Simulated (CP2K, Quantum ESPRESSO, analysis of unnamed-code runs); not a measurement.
# Levels of H_i (8-fold void) in BaF2 (Fm-3m), rung by rung (CP2K)

Question: at which Fermi levels does H_i (8-fold void) in BaF2 (Fm-3m) change its charge, and how much of the answer depends on the basis and the functional? The model is a cell of 96 host atoms with 1 H put in.

Method: CP2K Gaussian and plane waves DFT, PBEsol, SR-DZVP basis, GTH potentials; charged supercells in a uniform background, point-charge correction with alignment at far sites; the defect is named by its starting site, which the atom put in leaves on relaxing, at some charges or all; energies and band edges count from a defect-free reference that was run again at each level, in CP2K 2026.2.

## 1. The starting structure

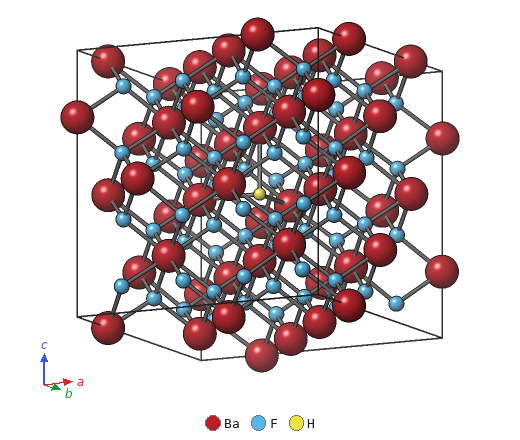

The starting structure, seen from a free direction (barium red, fluorine blue, hydrogen yellow). Some periodic images of atoms are drawn too.

The cell holds 97 atoms: 32 Ba, 64 F and 1 H. Cell: a = 12.451 Å, b = 12.451 Å, c = 12.451 Å, α = 90.0°, β = 90.0°, γ = 90.0°. It derives from BaF2 (space group Fm-3m). Nearest the centre at fractional (0.248, 0.253, 0.253): H97 at 0.00 Å, F6 at 2.63 Å, F12 at 2.67 Å, F10 at 2.68 Å, F9 at 2.69 Å, F5 at 2.70 Å, F7 at 2.72 Å, F11 at 2.73 Å.

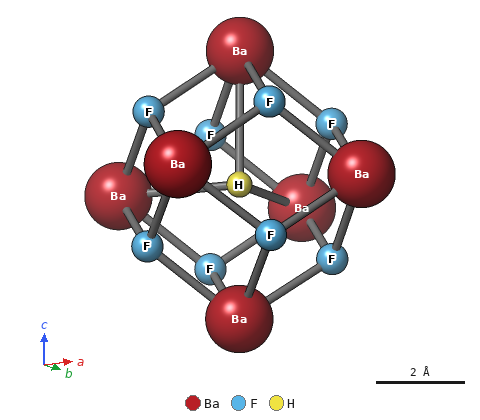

The atoms within 5 Å of the centre.

Screening for the image-charge correction: ε∞ = 2.40, ε0 = 8.18, from a response run on this crystal (DFPT, PBEsol, Quantum ESPRESSO) at that run's own cell.

The cell's shortest repeat is 12.5 Å.

The lattice is that of the generated start and is not relaxed at this level, so the cell is under some stress. The defect cells started from host positions that belonged to a slightly different cell and were relaxed from there (far atoms can keep part of that offset, which is not corrected); the defect-free reference was therefore run again, with its atoms relaxed in this cell from the symmetric sites after random displacements of about 0.02 Å, and all energies, band edges, site potentials and the largest displacements by state count from it. The distances above are those of the first positions.

## 2. Band edges

Levels are counted from the valence top, which comes from the defect-free supercell, zone centre alone; the energy of the host comes from the defect-free supercell at the defects' own k-points, so that the host's part of the sampling error cancels.

The reference run again (same program, basis, grids and k-point as the defect cells; input and log not shown here) gives a total energy of -64457.959 eV, 0.040 eV below the mismatched cell, a highest filled level at 1.666 eV and a lowest empty one at 8.392 eV on its own zero.

The gap at this level is 6.73 eV.

Test of the sampling: at the zone centre alone the host's energy lies under 1 meV an atom above its value on a dense mesh of the primitive cell, both taken in plane waves, close enough for the relaxations.

## 3. Relaxing each charge state

Each state starts from the atoms near the defect displaced at random, so that no symmetry of the ideal site is imposed. An odd electron count needs spin polarisation, and the total moment is held fixed to keep the state apart from its neighbours in spin. Charge −1 is shown in full.

Contents of defect.inp:

```
&GLOBAL
  PROJECT defect
  RUN_TYPE GEO_OPT
  PRINT_LEVEL LOW
&END GLOBAL
&FORCE_EVAL
  METHOD QS
  &DFT
    BASIS_SET_FILE_NAME BASIS_MOLOPT
    POTENTIAL_FILE_NAME GTH_POTENTIALS
    CHARGE -1
    &MGRID
      CUTOFF 500
      REL_CUTOFF 45
      NGRIDS 5
    &END MGRID
    &QS
      METHOD GPW
      EPS_DEFAULT 1.0E-10
      EXTRAPOLATION USE_PREV_P
    &END QS
    &SCF
      SCF_GUESS ATOMIC
      EPS_SCF 1.0E-5
      MAX_SCF 150
      ADDED_MOS 16
      CHOLESKY OFF
      EPS_EIGVAL 1.0E-7
      &DIAGONALIZATION ON
        ALGORITHM STANDARD
      &END DIAGONALIZATION
      &MIXING ON
        METHOD BROYDEN_MIXING
        ALPHA 0.4
        BETA 1.5
        NBUFFER 8
      &END MIXING
      &SMEAR ON
        METHOD FERMI_DIRAC
        ELECTRONIC_TEMPERATURE [K] 116.045
      &END SMEAR
    &END SCF
    &XC
      &XC_FUNCTIONAL
        &GGA_X_PBE_SOL
        &END GGA_X_PBE_SOL
        &GGA_C_PBE_SOL
        &END GGA_C_PBE_SOL
      &END XC_FUNCTIONAL
    &END XC
    &PRINT
      &KPOINTS ON
      &END KPOINTS
      &MULLIKEN ON
        &EACH
          QS_SCF 0
          GEO_OPT 0
          CELL_OPT 0
          MD 0
        &END EACH
        ADD_LAST NUMERIC
      &END MULLIKEN
      &MO ON
        ENERGIES T
        OCCUPATION_NUMBERS T
        &EACH
          QS_SCF 0
          GEO_OPT 0
          CELL_OPT 0
          MD 0
        &END EACH
        ADD_LAST NUMERIC
      &END MO
      &E_DENSITY_CUBE ON
        STRIDE 2 2 2
        &EACH
          QS_SCF 0
          GEO_OPT 0
          CELL_OPT 0
          MD 0
        &END EACH
        ADD_LAST NUMERIC
      &END E_DENSITY_CUBE
      &V_HARTREE_CUBE ON
        STRIDE 2 2 2
        &EACH
          QS_SCF 0
          GEO_OPT 0
          CELL_OPT 0
          MD 0
        &END EACH
        ADD_LAST NUMERIC
      &END V_HARTREE_CUBE
    &END PRINT
  &END DFT
  &SUBSYS
    &CELL
      A 12.4514616000 0.0000000000 0.0000000000
      B 0.0000000000 12.4514616000 0.0000000000
      C 0.0000000000 0.0000000000 12.4514616000
      PERIODIC XYZ
    &END CELL
    &COORD
      Ba  0.0034406604 0.0122537854 0.0118000875
      Ba  0.0497784902 3.1359264821 3.1207280984
      Ba  3.1624338466 -0.0017954047 3.1310508427
      Ba  3.1310470431 3.1286114422 0.0632755137
      F   1.5091077806 1.6095258916 1.6276164631
      F   1.5703237160 4.6375670835 4.7104063066
      F   4.6910927620 1.5446333897 4.7212577812
      F   4.7306933997 4.6131711255 1.5524790153
      F   1.6250171644 1.5624417373 4.7244239016
      F   1.5459082556 4.7041021964 1.5211899581
      F   4.6674306370 1.5805129894 1.6220393331
      F   4.6251079371 4.6526833592 4.6737611459
      Ba  0.0148086604 0.0202297854 6.2286260875
[... 2 atom lines left out ...]
      Ba  3.1448270394 3.0831705864 6.1959671638
      F   1.5953266604 1.5364367854 7.8029130875
      F   1.5329896604 4.7037127854 10.9110350875
      F   4.6413056604 1.5336757854 10.9132940875
      F   4.6435126604 4.7023397854 7.8035810875
      F   1.5338346604 1.5944457854 10.9132920875
      F   1.5647776604 4.6609967854 7.7794290875
      F   4.6751596604 1.5707877854 7.7803800875
      F   4.6401216604 4.6420497854 10.9111500875
      Ba  -0.0063853396 6.2265527854 0.0001600875
[... 1 atom line left out ...]
      Ba  3.0713821129 6.1864426577 3.1078620445
[... 1 atom line left out ...]
      F   1.5661836604 7.7769377854 1.5539930875
      F   1.5926896604 10.9192767854 4.6325530875
      F   4.6436356604 7.7514867854 4.6333590875
      F   4.6750346604 10.8881177854 1.5537580875
      F   1.5626036604 7.7846517854 4.6571980875
      F   1.5372196604 10.8601347854 1.5248520875
      F   4.7039016604 7.7501207854 1.5861830875
      F   4.6830136604 10.8831907854 4.6548540875
      Ba  0.0204856604 6.2166877854 6.2193710875
[... 12 atom lines left out ...]
      Ba  6.2206668494 3.0822769254 3.1045617297
[... 2 atom lines left out ...]
      F   7.7514566604 1.5922327854 1.5258360875
      F   7.8126906604 4.7048927854 4.6984370875
      F   10.8597806604 1.5944237854 4.6958180875
      F   10.8852706604 4.6763157854 1.5589730875
      F   7.8101666604 1.5945737854 4.6365760875
      F   7.7548066604 4.6456187854 1.5861100875
      F   10.8577956604 1.5959467854 1.5857880875
      F   10.9193026604 4.6410787854 4.6967150875
      Ba  6.2303996604 0.0105467854 6.2184220875
[... 11 atom lines left out ...]
      Ba  6.2243326604 6.2229157854 0.0102320875
[... 11 atom lines left out ...]
      Ba  6.2086926604 6.2273187854 6.2180520875
[... 11 atom lines left out ...]
      H   3.1260013210 3.1689081583 3.1727782866
    &END COORD
    &KIND Ba
      BASIS_SET DZVP-MOLOPT-SR-GTH-q10
      POTENTIAL GTH-PBE-q10
    &END KIND
    &KIND F
      BASIS_SET DZVP-MOLOPT-SR-GTH-q7
      POTENTIAL GTH-PBE-q7
    &END KIND
    &KIND H
      BASIS_SET DZVP-MOLOPT-SR-GTH-q1
      POTENTIAL GTH-PBE-q1
    &END KIND
    &PRINT
      &ATOMIC_COORDINATES ON
      &END ATOMIC_COORDINATES
      &CELL ON
      &END CELL
    &END PRINT
  &END SUBSYS
  &PRINT
    &FORCES ON
    &END FORCES
  &END PRINT
&END FORCE_EVAL
&MOTION
  &GEO_OPT
    OPTIMIZER BFGS
    MAX_ITER 80
    MAX_FORCE [eV*angstrom^-1] 0.04
    RMS_FORCE [eV*angstrom^-1] 0.04
    MAX_DR 5.0E-2
    RMS_DR 3.0E-2
  &END GEO_OPT
  &PRINT
    &TRAJECTORY ON
    &END TRAJECTORY
    &CELL ON
    &END CELL
    &FORCES ON
    &END FORCES
    &RESTART OFF
    &END RESTART
    &RESTART_HISTORY OFF
    &END RESTART_HISTORY
  &END PRINT
&END MOTION
```

Started as:

```
OMP_NUM_THREADS=1 cp2k.psmp -i defect.inp -o defect.out
```

Numbers of over 12 decimals in the logs are rounded to 6 here.

The log of the run:

```text
CP2K| version string:                                       CP2K version 2026.2
 CP2K| Input file name                                                defect.inp

[...]
GLOBAL| Basis set file name                                        BASIS_MOLOPT
 GLOBAL| Potential file name                                      GTH_POTENTIALS
[...]
GLOBAL| Project name                                                     defect
 GLOBAL| Run type                                                        GEO_OPT
[...]
GLOBAL| Total number of message passing processes                             1
 GLOBAL| Number of threads for this process                                    1
[...]
CELL| Volume [angstrom^3]:                                          1930.460860
 CELL| Vector a [angstrom]:      12.451     0.000     0.000   |a| =    12.451462
 CELL| Vector b [angstrom]:       0.000    12.451     0.000   |b| =    12.451462
 CELL| Vector c [angstrom]:       0.000     0.000    12.451   |c| =    12.451462
 CELL| Angle (b,c), alpha [degree]:                                    90.000000
 CELL| Angle (a,c), beta  [degree]:                                    90.000000
 CELL| Angle (a,b), gamma [degree]:                                    90.000000
 CELL| Numerically orthorhombic:                                             YES
 CELL| Periodicity                                                           XYZ

[...]
TOTAL NUMBERS AND MAXIMUM NUMBERS

  Total number of            - Atomic kinds:                                   3
                             - Atoms:                                         97
                             - Shell sets:                                    97
                             - Shells:                                       515
                             - Primitive Cartesian functions:                517
                             - Cartesian basis functions:                   1381
                             - Spherical basis functions:                   1285

  Maximum angular momentum of- Orbital basis functions:                        2
                             - Local part of the GTH pseudopotential:          2
                             - Non-local part of the GTH pseudopotential:      3

 MODULE QUICKSTEP: ATOMIC COORDINATES IN ANGSTROM

   Atom Kind Element         X             Y             Z       Z(eff)     Mass
[... as in the input ...]

 SCF PARAMETERS         Density guess:                                    ATOMIC
                        --------------------------------------------------------
                        max_scf:                                             150
                        max_scf_history:                                       0
                        max_diis:                                              4
                        --------------------------------------------------------
                        eps_scf:                                        1.00E-05
                        eps_scf_history:                                0.00E+00
                        eps_diis:                                       1.00E-01
                        eps_eigval:                                     1.00E-07
                        --------------------------------------------------------
                        level_shift [a.u.]:                             0.000000
                        added MOs                                        16    0
                        --------------------------------------------------------
                        Mixing method:                            BROYDEN_MIXING
                                                charge density mixing in g-space
                        --------------------------------------------------------
                        Smear method:                                FERMI_DIRAC
                        Electronic temperature [K]:                        116.0
                        Electronic temperature [a.u.]:                  3.67E-04
                        Accuracy threshold:                             1.00E-10
                        --------------------------------------------------------
                        No outer SCF

 BFGS| Use rational function optimization for step estimation:                NO
 BFGS| Use model Hessian for initial guess:                                  YES
 BFGS| Restart Hessian:                                                       NO
 BFGS| Trust radius:                                                       0.472

[...]
***                     STARTING GEOMETRY OPTIMIZATION                      ***
 ***                                   BFGS                                  ***
[...]
Extrapolation method: initial_guess

 Number of electrons:                                                        770
 Number of occupied orbitals:                                                385
 Number of molecular orbitals:                                               401

 Number of orbital functions:                                               1285
 Number of independent orbital functions:                                   1285

 SCF WAVEFUNCTION OPTIMIZATION

  Step     Update method    Convergence         Total energy    Change
[...]
OPT| Convergence limit for maximum step size                       0.0500000000
 OPT| Maximum step size is converged                                         YES
 OPT|
 OPT| RMS step size                                                 0.0005595211
 OPT| Convergence limit for RMS step size                           0.0300000000
 OPT| RMS step size is converged                                             YES
 OPT|
 OPT| Maximum gradient                                              0.0002383701
 OPT| Convergence limit for maximum gradient                        0.0007778762
 OPT| Maximum gradient is converged                                          YES
 OPT|
 OPT| RMS gradient                                                  0.0000461630
 OPT| Convergence limit for RMS gradient                            0.0007778762
 OPT| RMS gradient is converged                                              YES
 OPT| **************************************************************************

[...]
***                    GEOMETRY OPTIMIZATION COMPLETED                      ***
[...]
write_final_structure: Optimization converged, writing XYZ file gladly:
  defect-FINAL-1_25.xyz

 write_final_structure: Optimization converged, writing CIF file gladly:
  defect-FINAL-1_25.cif

 write_final_structure: Done!

                    Reevaluating energy at the minimum

 Extrapolation method: previous_p

 Number of electrons:                                                        770
 Number of occupied orbitals:                                                385
 Number of molecular orbitals:                                               401

 Number of orbital functions:                                               1285
 Number of independent orbital functions:                                   1285

 SCF WAVEFUNCTION OPTIMIZATION

  Step     Update method    Convergence         Total energy    Change
  ------------------------------------------------------------------------------
     1 Broy./Diag. 0.40E+00     0.00000628     -2369.0758251966 -2.37E+03

  *** SCF run converged in     1 steps ***

  Electronic density on regular grids:       -769.9999999578        0.0000000422
  Core density on regular grids:              768.9999999491       -0.0000000509
  Total charge density on r-space grids:       -1.0000000087
  Total charge density g-space grids:          -1.0000000087

  Overlap energy of the core charge distribution:               1e-14
  Self energy of the core charge distribution:              -5789.079008
  Core Hamiltonian energy:                                   1484.203556
  Hartree energy:                                            2351.536193
  Exchange-correlation energy:                               -415.736566
  Electronic entropic energy:                                  -0.000000
  Fermi energy:                                                 0.297677

  Total energy:                                             -2369.075825
  Total energy (extrapolated to T->0):                      -2369.075825

 MO| EIGENVALUES AND OCCUPATION NUMBERS
 MO|
 MO|  Index      Eigenvalue [a.u.]        Eigenvalue [eV]             Occupation
 [... lower levels ...]
 MO|    376               0.061512               1.673833               2.000000
 MO|    377               0.061689               1.678646               2.000000
 MO|    378               0.061778               1.681053               2.000000
 MO|    379               0.061882               1.683906               2.000000
 MO|    380               0.062679               1.705591               2.000000
 MO|    381               0.062722               1.706742               2.000000
 MO|    382               0.062808               1.709089               2.000000
 MO|    383               0.062922               1.712191               2.000000
 MO|    384               0.063013               1.714683               2.000000
 MO|    385               0.191597               5.213615               2.000000
[...]
MO|    397               0.357147               9.718475               0.000000
 MO|    398               0.357252               9.721328               0.000000
 MO|    399               0.357610               9.731051               0.000000
 MO|    400               0.357741               9.734620               0.000000
 MO|    401               0.362852               9.873712               0.000000
 MO| Sum:                                                             770.000000
 MO| E(Fermi):            0.297677 a.u.          8.100213 eV
 MO| Band gap:            0.117543 a.u.          3.198513 eV

 The electron density is written in Cube    file format to the file:

 defect-ELECTRON_DENSITY-1_25.cube

 !-----------------------------------------------------------------------------!
                     Mulliken Population Analysis

 #  Atom  Element  Kind  Atomic population                           Net charge
       1     Ba       1          8.562609                              1.437391
       2     Ba       1          8.715960                              1.284040
       3     Ba       1          8.697346                              1.302654
       4     Ba       1          8.730145                              1.269855
       5     F        2          7.700625                             -0.700625
       6     F        2          7.700505                             -0.700505
       7     F        2          7.701458                             -0.701458
       8     F        2          7.699303                             -0.699303
       9     F        2          7.700996                             -0.700996
      10     F        2          7.699802                             -0.699802
[...]
93     F        2          7.721069                             -0.721069
      94     F        2          7.722154                             -0.722154
      95     F        2          7.721557                             -0.721557
      96     F        2          7.722086                             -0.722086
      97     H        3          0.985407                              0.014593
 # Total charge                            770.000000                 -1.000000

 !-----------------------------------------------------------------------------!

 ENERGY| Total FORCE_EVAL ( QS ) energy [hartree]          -2369.075825
```

Run time: 65 min. Hardware: 1 thread of Arm Neoverse V2, shared host; peak memory 4 GiB.

The trajectory file begins after the first move, so step 0 below is not the start; the moves count from the displaced start. The last entry is the final structure solved once more.

(Part 1 of 2 ends here.)

[Logs are printed without paths, hosts, clocks, repeated set-up lines and the standing remarks that a program may print on its own settings, such as how far it seeks lower states.]

[Hosts, paths, dates, database ids (printed as entryN), source tags and the programs' standing remarks are cut or masked in the printed files.]

[For some hosts the program warned that the k-mesh of the response run may be too coarse for force constants and the static dielectric constant; such warnings are not shown here.]

[Charge tables in the logs are Mulliken or Hirshfeld populations, whose sizes and signs can differ; where basis functions stand at a vacancy, SIESTA counts their charge against the missing atom's valence.]

[In relaxation paths of CP2K, step 0 can be the structure after the first move, since the trajectory file begins there, and the last row can be the final structure solved once more.]

[This study's Quantum ESPRESSO runs used version 7.5.]
